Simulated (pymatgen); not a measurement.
# Replacing Ti by Zr in Na₂Nd₂Ti₃O₁₀: what the powder lines tell

Na₂Nd₂Ti₃O₁₀, tetragonal, space group I4/mmm (No. 139), with a = 3.851 Å and c = 28.771 Å (computed by DFT). Kinematic patterns for neutrons of 2.0775 Å, with 50 % of the Ti atoms replaced at random by Zr. Each pattern is scaled to its strongest line.

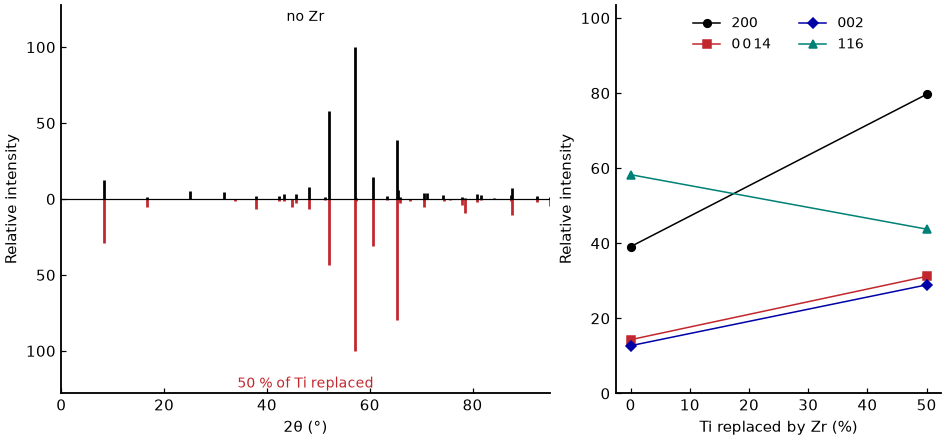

(200) at 65.30° changes most, from 39 % of the strongest line to 80 %. The cell was kept fixed, so the lines stay where they are; in a real solid solution the lattice constants would change too and shift them. Whether Na₂Nd₂Ti₃O₁₀ takes this structure at room conditions isn't tested here.

Run times and hardware (pymatgen, neutron powder pattern, Na2Nd2Ti3O10): 2 runs, 2.4 to 2.5 s each, on 1 thread of Arm Neoverse N1, shared host.
